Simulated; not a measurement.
CH₅FSSi: molecular dynamics (part 1 of 2)

The run: molecular dynamics of CH₅FSSi, SMILES FCS[SiH3]. Method and program: RKS BLYP-d3bjatm/def2-SVP.

The geometry comes from this level: PBE0-D4/def2-TZVP.

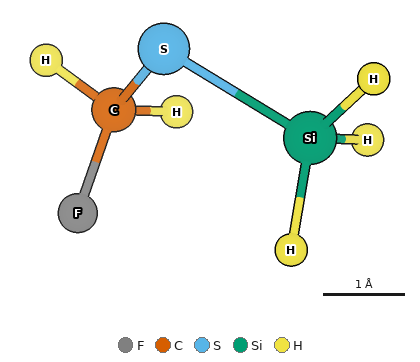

*The input geometry (ball-and-stick view, seen at a tilt).*

Bond lengths as drawn: C–F 1.37 Å, C–H 1.09 Å, C–S 1.80 Å, H–Si 1.48 to 1.49 Å and S–Si 2.14 Å.

## Input
```yaml
crystal:
  periodic: [false, false, false]
  atoms:
    - {symbol: F, position_ang: [-1.766538, 1.012311, 0.457175]}
    - {symbol: C, position_ang: [-0.437963, 1.353791, 0.520368]}
    - {symbol: S, position_ang: [0.586552, 0.034263, 1.195245]}
    - {symbol: Si, position_ang: [0.527093, -1.334281, -0.448220]}
    - {symbol: H, position_ang: [-0.107530, 1.620168, -0.485583]}
    - {symbol: H, position_ang: [-0.329239, 2.205773, 1.194222]}
    - {symbol: H, position_ang: [1.594383, -2.327644, -0.179056]}
    - {symbol: H, position_ang: [-0.781211, -2.022527, -0.566913]}
    - {symbol: H, position_ang: [0.802954, -0.588156, -1.704337]}
basis:
  gaussian: {orbitals: def2-SVP}
hamiltonian: {xc: {name: BLYP}, dispersion: d3bjatm}
md: {timestep: 0.5 fs, n_steps: 20, ensemble: nvt_nose_hoover, temperature: 1000, initial_velocities: maxwell_boltzmann, seed: 228}
```

Command:
```bash
dft run in.yaml --threads 2 --pin off --events-out ev --progress --plain --max-ram 4352MiB
```

## Log
```
Functional definition: BLYP
  name "BLYP"
  cite "Becke, Phys. Rev. A 38, 3098 (1988) doi:10.1103/PhysRevA.38.3098"
  cite "Lee, Yang & Parr, Phys. Rev. B 37, 785 (1988) doi:10.1103/PhysRevB.37.785"
  parameter beta = 0.0042
  parameter a = 0.04918
  parameter b = 0.132
  parameter c = 0.2533
  parameter d = 0.349
  exchange = b88_x(beta = beta)
  correlation = lyp_c(a = a, b = b, c = c, d = d)
997 factors; their error is unknown
mean field evaluation 1: about -22535.3916 eV, gradient 3.4e1 eV
mean field evaluation 2: about -22533.1495 eV, gradient 4.7e1 eV
mean field evaluation 4: about -22538.2914 eV, gradient 1.6e0 eV
mean field evaluation 8: about -22538.2994 eV, gradient 4.8e-2 eV
mean field evaluation 16: about -22538.2272 eV, gradient 2.1e-5 eV
mean field -22538.22721081 eV, -828.2645730382 hartree, gradient 2.1e-5 eV, S^2 0.000000; 0 other end points of the search recorded, 0 dependent functions left out
the calculation of the forces begins
reference -22538.22751623 eV, -828.2645842621 hartree; 25, 25 occupied and 64, 64 virtual orbitals, 997 factors
md step     0: t =     0.00 fs  T =  1000.0 K  F+E_penalty+E_count = -22538.65304575 eV  E_kin = 0.904820 eV  conserved = -22537.74822575 eV  (27 SCF iters)
these checks for a lower state are left out or cut short: starts, cluster_reference, orbital_swaps, neighbouring_geometries, increment
997 factors; their error is unknown
mean field -22538.21275708 eV, -828.2640418735 hartree, gradient 1.1e-5 eV, S^2 0.000000; 0 other end points of the search recorded, 0 dependent functions left out
[... from here on the field's lines of each further geometry are left out, up to the last ...]
md step     1: t =     0.50 fs  T =   984.4 K  F+E_penalty+E_count = -22538.63878674 eV  E_kin = 0.890730 eV  conserved = -22537.74805723 eV  (29 SCF iters, 3 dispersion substeps)
md step     2: t =     1.00 fs  T =   943.0 K  F+E_penalty+E_count = -22538.60084400 eV  E_kin = 0.853230 eV  conserved = -22537.74761475 eV  (29 SCF iters, 3 dispersion substeps)
md step     3: t =     1.50 fs  T =   883.3 K  F+E_penalty+E_count = -22538.54623171 eV  E_kin = 0.799244 eV  conserved = -22537.74699187 eV  (30 SCF iters, 3 dispersion substeps)
md step     4: t =     2.00 fs  T =   816.1 K  F+E_penalty+E_count = -22538.48472445 eV  E_kin = 0.738398 eV  conserved = -22537.74633778 eV  (29 SCF iters, 3 dispersion substeps)
md step     5: t =     2.50 fs  T =   752.4 K  F+E_penalty+E_count = -22538.42655342 eV  E_kin = 0.680763 eV  conserved = -22537.74581574 eV  (29 SCF iters, 3 dispersion substeps)
md step     6: t =     3.00 fs  T =   701.1 K  F+E_penalty+E_count = -22538.37990443 eV  E_kin = 0.634399 eV  conserved = -22537.74555104 eV  (29 SCF iters, 3 dispersion substeps)
md step     7: t =     3.50 fs  T =   667.0 K  F+E_penalty+E_count = -22538.34898869 eV  E_kin = 0.603473 eV  conserved = -22537.74558968 eV  (28 SCF iters, 3 dispersion substeps)
md step     8: t =     4.00 fs  T =   649.4 K  F+E_penalty+E_count = -22538.33333377 eV  E_kin = 0.587565 eV  conserved = -22537.74588001 eV  (28 SCF iters, 3 dispersion substeps)
md step     9: t =     4.50 fs  T =   643.7 K  F+E_penalty+E_count = -22538.32853360 eV  E_kin = 0.582393 eV  conserved = -22537.74629950 eV  (29 SCF iters, 3 dispersion substeps)
md step    10: t =     5.00 fs  T =   642.8 K  F+E_penalty+E_count = -22538.32807272 eV  E_kin = 0.581579 eV  conserved = -22537.74670943 eV  (29 SCF iters, 3 dispersion substeps)
md step    11: t =     5.50 fs  T =   639.6 K  F+E_penalty+E_count = -22538.32542922 eV  E_kin = 0.578706 eV  conserved = -22537.74700587 eV  (28 SCF iters, 3 dispersion substeps)
md step    12: t =     6.00 fs  T =   628.8 K  F+E_penalty+E_count = -22538.31570347 eV  E_kin = 0.568922 eV  conserved = -22537.74714143 eV  (29 SCF iters, 3 dispersion substeps)
md step    13: t =     6.50 fs  T =   607.6 K  F+E_penalty+E_count = -22538.29642605 eV  E_kin = 0.549754 eV  conserved = -22537.74711748 eV  (28 SCF iters, 3 dispersion substeps)
md step    14: t =     7.00 fs  T =   576.0 K  F+E_penalty+E_count = -22538.26762898 eV  E_kin = 0.521205 eV  conserved = -22537.74696157 eV  (29 SCF iters, 3 dispersion substeps)
md step    15: t =     7.50 fs  T =   536.5 K  F+E_penalty+E_count = -22538.23147628 eV  E_kin = 0.485401 eV  conserved = -22537.74671059 eV  (29 SCF iters, 3 dispersion substeps)
md step    16: t =     8.00 fs  T =   492.9 K  F+E_penalty+E_count = -22538.19169801 eV  E_kin = 0.446025 eV  conserved = -22537.74640890 eV  (29 SCF iters, 3 dispersion substeps)
md step    17: t =     8.50 fs  T =   450.5 K  F+E_penalty+E_count = -22538.15289963 eV  E_kin = 0.407633 eV  conserved = -22537.74610560 eV  (30 SCF iters, 3 dispersion substeps)
md step    18: t =     9.00 fs  T =   414.3 K  F+E_penalty+E_count = -22538.11975755 eV  E_kin = 0.374849 eV  conserved = -22537.74585288 eV  (26 SCF iters, 3 dispersion substeps)
md step    19: t =     9.50 fs  T =   388.5 K  F+E_penalty+E_count = -22538.09617686 eV  E_kin = 0.351538 eV  conserved = -22537.74569196 eV  (30 SCF iters, 3 dispersion substeps)
the calculation of the forces begins
reference -22537.66565046 eV, -828.2439360758 hartree; 25, 25 occupied and 64, 64 virtual orbitals, 997 factors
997 factors; their error is unknown
mean field evaluation 192: about -22537.6653 eV, gradient 4.8e-5 eV
mean field -22537.66534179 eV, -828.2439247327 hartree, gradient 1.1e-5 eV, S^2 0.000000; 1 other end points of the search recorded, 0 dependent functions left out
the calculation of the forces begins
reference -22537.66565046 eV, -828.2439360758 hartree; 25, 25 occupied and 64, 64 virtual orbitals, 997 factors
md step    20: t =    10.00 fs  T =   376.0 K  F+E_penalty+E_count = -22538.08465485 eV  E_kin = 0.340191 eV  conserved = -22537.74563180 eV  (27 SCF iters, 3 dispersion substeps)
```

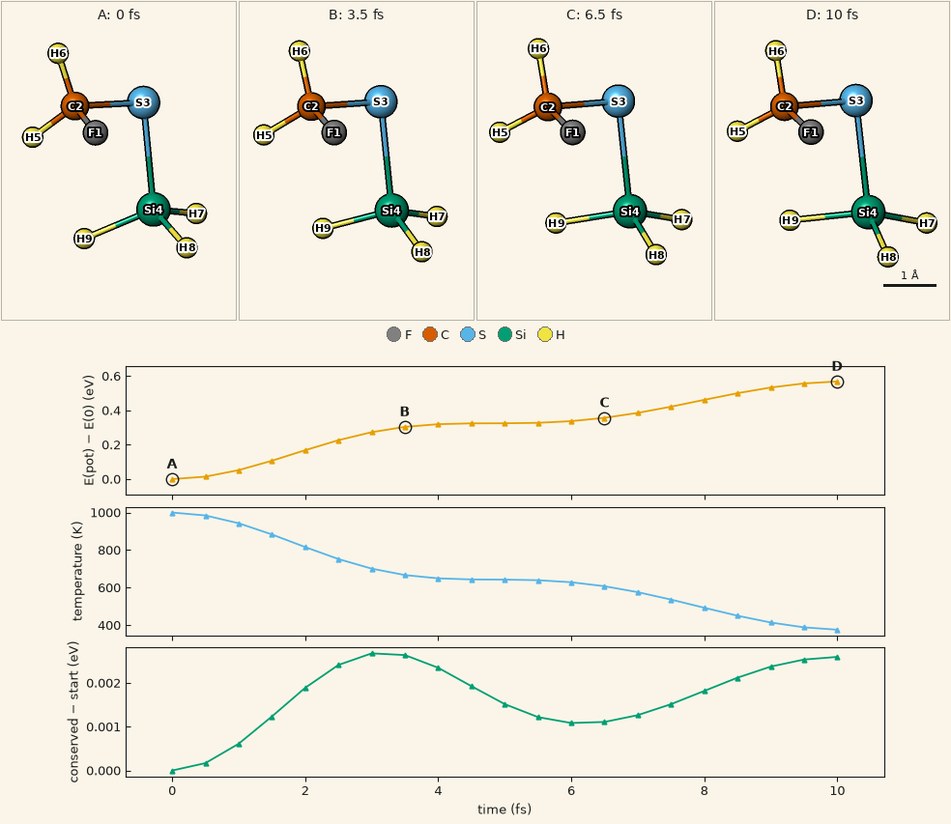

*Frames of the molecular dynamics (ball-and-stick, seen at a tilt) above the curves, on which the letters mark them.*

The trajectory kept here has 21 frames over 10 fs. The temperature starts at 1000 K, ranges from 376 to 1000 K and averages 523 K over the second half. The potential energy ends 0.568 eV above its first value. The conserved quantity stays within 0.0027 eV. After an unweighted best fit of the last frame on the first, the root-mean-square displacement is 0.20 Å.

```
Total energy: -22538.08496351 eV, -828.2593455464 hartree
Atom 0 at    -1.778264     0.986127     0.498282 Å, force     0.553914     0.837138    -0.445963 eV/Å
Atom 1 at    -0.434403     1.408994     0.469505 Å, force    -0.458259    -1.034232     2.153030 eV/Å
Atom 2 at     0.578168     0.073195     1.216611 Å, force     0.343041    -1.053046    -0.533938 eV/Å
Atom 3 at     0.533366    -1.389817    -0.479448 Å, force     1.440597     0.495256     0.059767 eV/Å
Atom 4 at    -0.139318     1.833636    -0.475492 Å, force     0.177254    -0.079300    -1.219839 eV/Å
Atom 5 at    -0.177373     2.129644     1.264255 Å, force    -0.746430     0.716739     0.006680 eV/Å
Atom 6 at     1.448351    -2.680591    -0.139309 Å, force    -0.720546     1.394945    -0.358141 eV/Å
Atom 7 at    -0.819847    -1.917695    -0.840285 Å, force    -0.020535     0.126379    -0.066994 eV/Å
Atom 8 at     1.138008    -0.332569    -1.529025 Å, force    -0.569035    -1.403878     0.405398 eV/Å
Dipole moment:     0.161033     0.085092    -0.219837 e Å
```

## Trajectory as extended XYZ (Å, eV, eV/Å), 21 frames, from step=0 to step=20
```
9
Properties=species:S:1:pos:R:3:forces:R:3 step=0 time_fs=0.0 energy=-22538.65305 temperature=1000.0
F    -1.7665    1.0123    0.4572   -0.6939  -0.1753  -0.0940
C    -0.4380    1.3538    0.5204   -0.2989   0.1024  -0.0282
S     0.5866    0.0343    1.1952    0.6056  -0.1903   0.7637
Si    0.5271   -1.3343   -0.4482   -0.0410  -0.2161  -0.1989
H    -0.1075    1.6202   -0.4856    0.2702   0.2105  -0.5446
H    -0.3292    2.2058    1.1942    0.1643   0.4926   0.3628
H     1.5944   -2.3276   -0.1791    0.1765  -0.1802   0.0305
H    -0.7812   -2.0225   -0.5669   -0.2205  -0.1575  -0.0557
H     0.8030   -0.5882   -1.7043    0.0378   0.1138  -0.2358
9
Properties=species:S:1:pos:R:3:forces:R:3 step=1 time_fs=0.5 energy=-22538.63879 temperature=984.4
F    -1.7670    1.0105    0.4595   -0.6030  -0.0721  -0.1057
C    -0.4389    1.3561    0.5177   -0.1243  -0.0425  -0.3264
S     0.5858    0.0367    1.1962    0.5911  -0.2842   0.6697
Si    0.5284   -1.3373   -0.4502   -0.4813  -0.0775   0.0846
H    -0.1017    1.6392   -0.4919    0.1253   0.0841  -0.2805
H    -0.3062    2.1909    1.1993    0.0466   0.6904   0.4708
H     1.5668   -2.3279   -0.1813    0.4952  -0.4637   0.1081
H    -0.7875   -2.0211   -0.5792   -0.1469  -0.0969  -0.0591
H     0.8166   -0.5806   -1.6738    0.0974   0.2624  -0.5614
9
Properties=species:S:1:pos:R:3:forces:R:3 step=2 time_fs=1.0 energy=-22538.60084 temperature=943.0
F    -1.7675    1.0087    0.4618   -0.5091   0.0310  -0.1169
C    -0.4399    1.3584    0.5150    0.0571  -0.1100  -0.5765
S     0.5851    0.0392    1.1972    0.5752  -0.3781   0.5769
Si    0.5296   -1.3404   -0.4522   -0.9281   0.0633   0.3474
H    -0.0956    1.6585   -0.4989   -0.0245  -0.0485  -0.0088
H    -0.2831    2.1777    1.2055   -0.0750   0.8187   0.5234
H     1.5404   -2.3292   -0.1832    0.8095  -0.7558   0.1878
H    -0.7941   -2.0200   -0.5916   -0.0671  -0.0334  -0.0618
H     0.8304   -0.5723   -1.6446    0.1620   0.4128  -0.8714
9
Properties=species:S:1:pos:R:3:forces:R:3 step=3 time_fs=1.5 energy=-22538.54623 temperature=883.3
F    -1.7681    1.0069    0.4640   -0.4146   0.1319  -0.1284
C    -0.4408    1.3607    0.5121    0.2418  -0.0970  -0.7410
S     0.5844    0.0416    1.1982    0.5581  -0.4706   0.4858
Si    0.5308   -1.3434   -0.4542   -1.3479   0.2009   0.5735
H    -0.0895    1.6776   -0.5059   -0.1690  -0.1798   0.2454
H    -0.2601    2.1664    1.2129   -0.2050   0.8678   0.5082
H     1.5159   -2.3323   -0.1847    1.0957  -1.0335   0.2632
H    -0.8008   -2.0189   -0.6042    0.0150   0.0305  -0.0636
H     0.8446   -0.5631   -1.6175    0.2260   0.5498  -1.1431
9
Properties=species:S:1:pos:R:3:forces:R:3 step=4 time_fs=2.0 energy=-22538.48472 temperature=816.1
F    -1.7688    1.0051    0.4663   -0.3211   0.2285  -0.1409
C    -0.4417    1.3630    0.5091    0.4263  -0.0125  -0.8004
S     0.5837    0.0440    1.1993    0.5401  -0.5602   0.3968
Si    0.5318   -1.3465   -0.4562   -1.7041   0.3268   0.7487
H    -0.0838    1.6963   -0.5123   -0.3007  -0.3033   0.4644
H    -0.2376    2.1572    1.2216   -0.3460   0.8407   0.4239
H     1.4941   -2.3379   -0.1856    1.3275  -1.2687   0.3263
H    -0.8075   -2.0178   -0.6170    0.0957   0.0925  -0.0646
H     0.8594   -0.5526   -1.5931    0.2822   0.6562  -1.3542
9
Properties=species:S:1:pos:R:3:forces:R:3 step=5 time_fs=2.5 energy=-22538.42655 temperature=752.4
F    -1.7695    1.0033    0.4685   -0.2301   0.3194  -0.1550
C    -0.4425    1.3652    0.5060    0.6059   0.1236  -0.7534
S     0.5831    0.0463    1.2004    0.5213  -0.6452   0.3104
Si    0.5327   -1.3495   -0.4580   -1.9620   0.4312   0.8633
H    -0.0789    1.7143   -0.5176   -0.4139  -0.4140   0.6370
H    -0.2160    2.1501    1.2313   -0.4971   0.7520   0.2802
H     1.4754   -2.3466   -0.1857    1.4813  -1.4330   0.3694
H    -0.8140   -2.0164   -0.6299    0.1720   0.1507  -0.0649
H     0.8748   -0.5405   -1.5719    0.3226   0.7152  -1.4870
```

The run behind this (9 atoms in its input) needed 32 s (wall time) on 2 threads of Arm Neoverse V1. The host was shared with other jobs. The program was a development build.
